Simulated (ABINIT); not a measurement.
# CaC2 (R-3m): making up for missing bands

Wanted: gap and time of CaC2 (R-3m) with truncated and completed band sums.

Calculated with ABINIT 10.8.3; PBEsol and many-body steps on it, plane waves.

## 1. Set-up

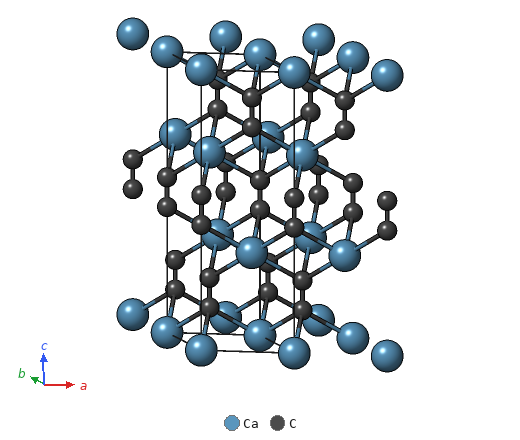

Start, viewed slightly off an axis; calcium blue, carbon dark grey. 2×2×1 cells are drawn. This picture shows the conventional cell, with its axes. Bonds to atoms that aren't drawn are left out. Some periodic images of atoms are drawn too.

Structure file:

```cif
data_structure
_symmetry_space_group_name_H-M 'P 1'
_symmetry_Int_Tables_number 1
_cell_length_a 4.5469
_cell_length_b 4.5469
_cell_length_c 4.5469
_cell_angle_alpha 50.635
_cell_angle_beta 50.635
_cell_angle_gamma 50.635
_cell_volume 51.78
loop_
_atom_site_label
_atom_site_type_symbol
_atom_site_fract_x
_atom_site_fract_y
_atom_site_fract_z
_atom_site_occupancy
Ca1 Ca 0.00000 0.00000 0.00000 1
C2 C 0.55292 0.55292 0.55292 1
C3 C 0.44709 0.44709 0.44709 1
```

The cell and positions are those that the Materials Project relaxed with its own functionals (PBE, PBE+U or r2SCAN), kept fixed.

## 2. Empty states on the mesh, 4×4×4 mesh, 69 bands

This step: ABINIT 10.8.3; DFT, PBEsol, plane waves, norm-conserving pseudopotentials.

The sums over transitions need many empty states on a uniform mesh; this step solves for them.

Input file run.abi:

```
acell 3*1.0 Angstrom
rprim 
  1.944397984288 1.122598699617 3.953874776707
  -1.944397984288 1.122598699617 3.953874776707
  -0.000000000000 -2.245197399304 3.953874776686
ntypat 2
znucl 20 6
natom 3
typat 1 2 2
xred 
  0.000000000000 0.000000000000 0.000000000000
  0.552915000000 0.552915000000 0.552915000000
  0.447085000000 0.447085000000 0.447085000000
pp_dirpath "pseudos"
pseudos "Ca.upf, C.upf"
ecut 37
ngkpt 4 4 4
nshiftk 1
shiftk 0 0 0
kptopt 1
chksymbreak 0
iscf -2
irdden 1
istwfk *1
nband 69
nbdbuf 6
tolwfr 1e-09
nstep 60
prtvol 0
indata_prefix "in"
outdata_prefix "out"
tmpdata_prefix "tmp"
```

On the command line:

```bash
OMP_NUM_THREADS=1 mpirun -n 4 abinit run.abi > log
```

Numbers of over 12 decimals in the logs are rounded to 6 here.

Log:

```text
.Version 10.8.3 of ABINIT. v10.8.2 released Aug 2026.

 Symmetries : space group R-3 m (#166); Bravais hR (rhombohedral)
[... echo of the input left out ...]
== DATASET  1 ==================================================================
-   mpi_nproc: 4, omp_nthreads: 1 (-1 if OMP is not activated)

--- !DatasetInfo
iteration_state: {dtset: 1, }
dimensions: {natom: 3, nkpt: 13, mband: 69, nsppol: 1, nspinor: 1, nspden: 1, mpw: 3777, }
cutoff_energies: {ecut:  37.0, pawecutdg:  -1.0, }
[...]
1.64890    1.66913    1.68195    1.75158    1.75158    1.75180    1.75549    1.75549
   1.82547    1.82547    1.85252    1.89676    1.89676    1.90788    1.90828    1.93400
   1.99399    1.99594    1.99594    2.01729    2.01729
 prteigrs : prtvol=0 or 1, do not print more k-points.

== END DATASET(S) ==============================================================
================================================================================

 -outvars: echo values of variables after computation  --------
            nband          69
             nkpt          13
          spgroup         166
 [... the other variables as echoed above ...]

 Calculation completed.
```

Run time: 22 s. Hardware: 4 MPI ranks of Intel Xeon Platinum 8488C (Sapphire Rapids), shared host; peak memory 0.36 GiB; 89 s of CPU time.

This step gave:

```yaml
gap: 2.585 eV
k_of_the_valence_top: 0.5, 0.5, 0.5
k_of_the_conduction_bottom: 0.5, 0.5, 0
least_direct_gap: 3.890 eV
k_points_computed: 13
lowest_point_of_the_top_converged_band_above_the_valence_top: 49.37 eV
```

On this mesh the gap is 2.585 eV.

The density comes from a self-consistent run that is not shown.

## 3. Screening, 4×4×4 mesh, 63 bands, screening to 122.5 eV

The RPA dielectric matrix is built and inverted for each q.

This step: RPA screening on PBEsol, plane waves, norm-conserving pseudopotentials.

Changes to run.abi since step 2:

```diff
@@ -21,10 +21,11 @@
 chksymbreak 0
-iscf -2
-irdden 1
 istwfk *1
-nband 69
-nbdbuf 6
-tolwfr 1e-09
-nstep 60
-prtvol 0
+occopt 1
+irdwfk 1
+optdriver 3
+nband 63
+ecuteps 4.5
+inclvkb 2
+awtr 1
+symchi 1
 indata_prefix "in"
```

Log:

```text
.Version 10.8.3 of ABINIT. v10.8.2 released Aug 2026.

 Symmetries : space group R-3 m (#166); Bravais hR (rhombohedral)
[... echo of the input left out ...]
== DATASET  1 ==================================================================
-   mpi_nproc: 4, omp_nthreads: 1 (-1 if OMP is not activated)

--- !DatasetInfo
iteration_state: {dtset: 1, }
dimensions: {natom: 3, nkpt: 13, mband: 63, nsppol: 1, nspinor: 1, nspden: 1, mpw: 3777, }
cutoff_energies: {ecut:  37.0, pawecutdg:  -1.0, }
electrons: {nelect:   1.80000000E+01, charge:   0.00000000E+00, occopt:   1.00000000E+00, tsmear:   1.00000000E-02, }

 SCREENING: Calculation of the susceptibility and dielectric matrices

 Based on a program developped by R.W. Godby, V. Olevano, G. Onida, and L. Reining.
 Incorporated in ABINIT by V. Olevano, G.-M. Rignanese, and M. Torrent.
.Using double precision arithmetic ; gwpc =  8

[... cell and pseudopotentials left out ...]
--------------------------------------------------------------------------------

 ==== K-mesh for the wavefunctions ====
 Number of points in the irreducible wedge :    13
[... list of points left out ...]
 Together with 12 symmetry operations and time-reversal symmetry
 yields    64 points in the full Brillouin Zone.

 ==== Q-mesh for the screening function ====
 Number of points in the irreducible wedge :    13
[... list of points left out ...]
 Together with 12 symmetry operations and time-reversal symmetry
 yields    64 points in the full Brillouin Zone.

 setmesh: FFT mesh size selected  =    32x   32x   32
          total number of points  =        32768

 vcoul_init : cutoff-mode = AUXILIARY_FUNCTION
 q-points for optical limit:   1
     1)      0.000010    0.000020    0.000030

- screening: taking advantage of time-reversal symmetry
- Maximum band index for partially occupied states nbvw = 9
- Remaining bands to be divided among processors   nbcw = 54
- Number of bands treated by each node ~13

 Number of electrons calculated from density =   18.0000; Expected =   18.0000
 average of density, n =  0.051510
 r_s =    1.6673
 omega_plasma =   21.8928 [eV]

 calculating chi0 at frequencies [eV] :
  1    0.000000E+00    0.000000E+00
  2    0.000000E+00    2.189282E+01

--------------------------------------------------------------------------------
  q-point number  1        q = ( 0.000000, 0.000000, 0.000000) [r.l.u.]
--------------------------------------------------------------------------------
[... chi0 elements left out ...]
 For q-point:  0.000010 0.000020 0.000030
  dielectric constant =   3.7921
  dielectric constant without local fields =   4.7069

  Average fulfillment of the sum rule on Im[epsilon] for q-point    1 :     60.90  [%]
[... wings left out ...]
  q-point number  2        q = ( 0.250000, 0.000000, 0.000000) [r.l.u.]
--------------------------------------------------------------------------------
[... chi0 elements left out ...]
  Average fulfillment of the sum rule on Im[epsilon] for q-point    2 :     72.51  [%]

 [... 11 further q-points ...]
```

It took 27 s on 4 MPI ranks; peak memory 1 GiB.

Numbers from this step:

```
ε∞ with local fields, on this mesh, along the program's q direction : 3.792
the same without local fields                                       : 4.707
plasma frequency                                                    : 21.89 eV
plane waves in the screening matrix                                 : 169
```

Local fields lower ε∞ by 19 %.

## 4. 63 bands

The self-energy is evaluated for the states that the input lists, and the levels follow from it, in one-shot runs by the linearised quasiparticle equation.

This step: G0W0 on PBEsol, plane waves, norm-conserving pseudopotentials.

Changes to run.abi since step 3:

```diff
@@ -24,8 +24,19 @@
 irdwfk 1
-optdriver 3
+optdriver 4
 nband 63
+gwcalctyp 0
+ecutsigx 37
+symsigma 1
+nkptgw 3
+kptgw 
+  0.5000000000 0.5000000000 0.5000000000
+  0.5000000000 0.5000000000 0.0000000000
+  0.0000000000 0.0000000000 0.0000000000
+bdgw 
+  7 11
+  8 11
+  8 11
 ecuteps 4.5
-inclvkb 2
-awtr 1
-symchi 1
+irdscr 1
+ppmodel 1
 indata_prefix "in"
```

Log:

```text
.Version 10.8.3 of ABINIT. v10.8.2 released Aug 2026.

 Symmetries : space group R-3 m (#166); Bravais hR (rhombohedral)
[... echo of the input left out ...]
== DATASET  1 ==================================================================
-   mpi_nproc: 4, omp_nthreads: 1 (-1 if OMP is not activated)

--- !DatasetInfo
iteration_state: {dtset: 1, }
dimensions: {natom: 3, nkpt: 13, mband: 63, nsppol: 1, nspinor: 1, nspden: 1, mpw: 3777, }
cutoff_energies: {ecut:  37.0, pawecutdg:  -1.0, }
electrons: {nelect:   1.80000000E+01, charge:   0.00000000E+00, occopt:   1.00000000E+00, tsmear:   1.00000000E-02, }

 SIGMA: Calculation of the GW corrections

 Based on a program developped by R.W. Godby, V. Olevano, G. Onida, and L. Reining.
 Incorporated in ABINIT by V. Olevano, G.-M. Rignanese, and M. Torrent.
.Using double precision arithmetic ; gwpc =  8

[... cell and pseudopotentials left out ...]
--------------------------------------------------------------------------------

 ==== K-mesh for the wavefunctions ====
 Number of points in the irreducible wedge :    13
[... list of points left out ...]
 Together with 12 symmetry operations and time-reversal symmetry
 yields    64 points in the full Brillouin Zone.

 ==== Q-mesh for screening function ====
 Number of points in the irreducible wedge :    13
[... list of points left out ...]
 Together with 12 symmetry operations and time-reversal symmetry
 yields    64 points in the full Brillouin Zone.

 vcoul_init : cutoff-mode = AUXILIARY_FUNCTION
 q-points for optical limit:   1
     1)      0.000010    0.000020    0.000030
 setmesh: FFT mesh size selected  =    48x   48x   48
          total number of points  =       110592

 Number of electrons calculated from density =   18.0000; Expected =   18.0000
 average of density, n =  0.051510
 r_s =    1.6673
 omega_plasma =   21.8928 [eV]

 === KS Band Gaps ===
  >>>> For spin  1
   Minimum direct gap =   3.8903 [eV], located at k-point      :   0.5000  0.5000  0.0000
   Fundamental gap    =   2.5851 [eV], Top of valence bands at :   0.5000  0.5000  0.5000
                                       Bottom of conduction at :   0.5000  0.5000  0.0000
 SIGMA fundamental parameters:
 PLASMON POLE MODEL  1
 number of plane-waves for SigmaX                 3777
 number of plane-waves for SigmaC and W            169
 number of plane-waves for wavefunctions          3777
 number of bands                                    63
 number of independent spin polarizations            1
 number of spinorial components                      1
 number of k-points in IBZ                          13
 number of q-points in IBZ                          13
 number of symmetry operations                      12
 number of k-points in BZ                           64
 number of q-points in BZ                           64
 number of frequencies for dSigma/dE                 9
 frequency step for dSigma/dE [eV]                0.25
 number of omega for Sigma on real axis              0
 max omega for Sigma on real axis  [eV]           0.00
 zcut for avoiding poles [eV]                     0.10

 EPSILON^-1 parameters (SCR file):
 dimension of the eps^-1 matrix on file            169
 dimension of the eps^-1 matrix used               169
 number of plane-waves for wavefunctions          3777
 number of bands                                    63
 number of q-points in IBZ                          13
 number of frequencies                               2
 number of real frequencies                          1
 number of imag frequencies                          1

 matrix elements of self-energy operator (all in [eV])

 Perturbative Calculation

--- !SelfEnergy_ee
iteration_state: {dtset: 1, }
kpoint     : [   0.500,    0.500,    0.500, ]
spin       : 1
KS_gap     :    5.544
QP_gap     :    6.754
Delta_QP_KS:    1.210
data: !SigmaeeData |
     Band     E0 <VxcDFT>   SigX SigC(E0)      Z dSigC/dE  Sig(E)    E-E0       E
        7   1.052 -13.415 -16.390   2.053   0.783  -0.277 -14.137  -0.723   0.330
        8   1.052 -13.415 -16.390   2.053   0.783  -0.277 -14.137  -0.723   0.330
        9   2.560 -14.924 -18.845   3.138   0.777  -0.288 -15.532  -0.608   1.952
       10   8.104  -8.203  -3.942  -3.539   0.833  -0.200  -7.601   0.602   8.706
       11   8.246 -14.001  -6.893  -4.325   0.809  -0.236 -11.749   2.252  10.498

--- !SelfEnergy_ee
iteration_state: {dtset: 1, }
kpoint     : [   0.500,    0.500,    0.000, ]
spin       : 1
KS_gap     :    3.890
QP_gap     :    5.960
Delta_QP_KS:    2.070
data: !SigmaeeData |
     Band     E0 <VxcDFT>   SigX SigC(E0)      Z dSigC/dE  Sig(E)    E-E0       E
        8   1.231 -13.450 -16.535   2.049   0.784  -0.275 -14.262  -0.812   0.418
[...]
--- !SelfEnergy_ee
iteration_state: {dtset: 1, }
kpoint     : [   0.000,    0.000,    0.000, ]
spin       : 1
KS_gap     :    3.898
QP_gap     :    6.407
Delta_QP_KS:    2.509
data: !SigmaeeData |
     Band     E0 <VxcDFT>   SigX SigC(E0)      Z dSigC/dE  Sig(E)    E-E0       E
[...]
9   1.731 -13.847 -16.648   1.885   0.784  -0.275 -14.566  -0.719   1.012
       10   5.629 -12.960  -7.505  -3.241   0.808  -0.237 -11.171   1.790   7.419
       11   5.629 -12.960  -7.505  -3.241   0.808  -0.237 -11.171   1.790   7.419

== END DATASET(S) ==============================================================
================================================================================

 -outvars: echo values of variables after computation  --------
           etotal      0.0000000000E+00
            nband          63
             nkpt          13
          spgroup         166
 [... the other variables as echoed above ...]

 Calculation completed.
```

The job ended after 8.1 s (4 MPI ranks; peak memory 0.92 GiB; 31 s of CPU time).

Numbers from this step:

```
G0W0 gap on the points computed              : 4.587 eV
starting gap on the mesh                     : 2.585 eV
k of the valence top                         : 0.5, 0.5, 0.5
k of the conduction bottom                   : 0.5, 0.5, 0
Z at the valence top                         : 0.777
Z at the conduction bottom                   : 0.814
least direct G0W0 gap on the computed points : 5.96 eV
```

The gap on the mesh goes from 2.59 eV to 4.59 eV, a correction of +2.00 eV.

## 5. Screening, 4×4×4 mesh, 17 bands, screening to 122.5 eV

This step: RPA screening on PBEsol, plane waves, norm-conserving pseudopotentials.

Changes to run.abi since step 4:

```diff
@@ -24,19 +24,8 @@
 irdwfk 1
-optdriver 4
-nband 63
-gwcalctyp 0
-ecutsigx 37
-symsigma 1
-nkptgw 3
-kptgw 
-  0.5000000000 0.5000000000 0.5000000000
-  0.5000000000 0.5000000000 0.0000000000
-  0.0000000000 0.0000000000 0.0000000000
-bdgw 
-  7 11
-  8 11
-  8 11
+optdriver 3
+nband 17
 ecuteps 4.5
-irdscr 1
-ppmodel 1
+inclvkb 2
+awtr 1
+symchi 1
 indata_prefix "in"
```

Log:

```text
.Version 10.8.3 of ABINIT. v10.8.2 released Aug 2026.

 Symmetries : space group R-3 m (#166); Bravais hR (rhombohedral)
[... echo of the input left out ...]
== DATASET  1 ==================================================================
-   mpi_nproc: 4, omp_nthreads: 1 (-1 if OMP is not activated)

--- !DatasetInfo
iteration_state: {dtset: 1, }
dimensions: {natom: 3, nkpt: 13, mband: 17, nsppol: 1, nspinor: 1, nspden: 1, mpw: 3777, }
cutoff_energies: {ecut:  37.0, pawecutdg:  -1.0, }
electrons: {nelect:   1.80000000E+01, charge:   0.00000000E+00, occopt:   1.00000000E+00, tsmear:   1.00000000E-02, }

 SCREENING: Calculation of the susceptibility and dielectric matrices

 Based on a program developped by R.W. Godby, V. Olevano, G. Onida, and L. Reining.
 Incorporated in ABINIT by V. Olevano, G.-M. Rignanese, and M. Torrent.
.Using double precision arithmetic ; gwpc =  8

[... cell and pseudopotentials left out ...]
--------------------------------------------------------------------------------

 ==== K-mesh for the wavefunctions ====
 Number of points in the irreducible wedge :    13
[... list of points left out ...]
 Together with 12 symmetry operations and time-reversal symmetry
 yields    64 points in the full Brillouin Zone.

 ==== Q-mesh for the screening function ====
 Number of points in the irreducible wedge :    13
[... list of points left out ...]
 Together with 12 symmetry operations and time-reversal symmetry
 yields    64 points in the full Brillouin Zone.

 setmesh: FFT mesh size selected  =    32x   32x   32
          total number of points  =        32768

 vcoul_init : cutoff-mode = AUXILIARY_FUNCTION
 q-points for optical limit:   1
     1)      0.000010    0.000020    0.000030

- screening: taking advantage of time-reversal symmetry
- Maximum band index for partially occupied states nbvw = 9
- Remaining bands to be divided among processors   nbcw = 8
- Number of bands treated by each node ~2

 Number of electrons calculated from density =   18.0000; Expected =   18.0000
 average of density, n =  0.051510
 r_s =    1.6673
 omega_plasma =   21.8928 [eV]

 calculating chi0 at frequencies [eV] :
  1    0.000000E+00    0.000000E+00
  2    0.000000E+00    2.189282E+01

--------------------------------------------------------------------------------
  q-point number  1        q = ( 0.000000, 0.000000, 0.000000) [r.l.u.]
--------------------------------------------------------------------------------
[... chi0 elements left out ...]
 For q-point:  0.000010 0.000020 0.000030
  dielectric constant =   3.4480
  dielectric constant without local fields =   4.3512

  Average fulfillment of the sum rule on Im[epsilon] for q-point    1 :     18.47  [%]
[... wings left out ...]
  q-point number  2        q = ( 0.250000, 0.000000, 0.000000) [r.l.u.]
--------------------------------------------------------------------------------
[... chi0 elements left out ...]
  Average fulfillment of the sum rule on Im[epsilon] for q-point    2 :     37.75  [%]

 [... 11 further q-points ...]
```

Elapsed: 6.1 s, on 4 MPI ranks; peak memory 0.7 GiB; 23 s of CPU time.

Numbers from this step:

- ε∞ with local fields, on this mesh, along the program's q direction: 3.448
- the same without local fields: 4.351
- plasma frequency: 21.89 eV
- plane waves in the screening matrix: 169

[end of part 1 of 2]

[Paths, hosts, dates, memory and timing lines, banners, echoed tables and standing remarks are left out of the program output.]

[Logs are printed without paths, hosts, clocks, repeated set-up lines and the standing remarks that a program may print on its own settings, such as how far it seeks lower states.]

[Runs of the session that timed out or met a known fault of the program may be left out.]

[Hosts, paths, dates, database ids (printed as entryN), source tags and the programs' standing remarks are cut or masked in the printed files.]

[G0W0 gaps are taken among the corrected bands and points alone; a level outside them can change the order at an edge.]

[Where the unnamed code stands beside ABINIT at settings called matched, ABINIT's density can come from a denser mesh and the files from another edition; pairs whose starting gaps differed by over 0.03 eV were left out, so agreement reads better than it is.]
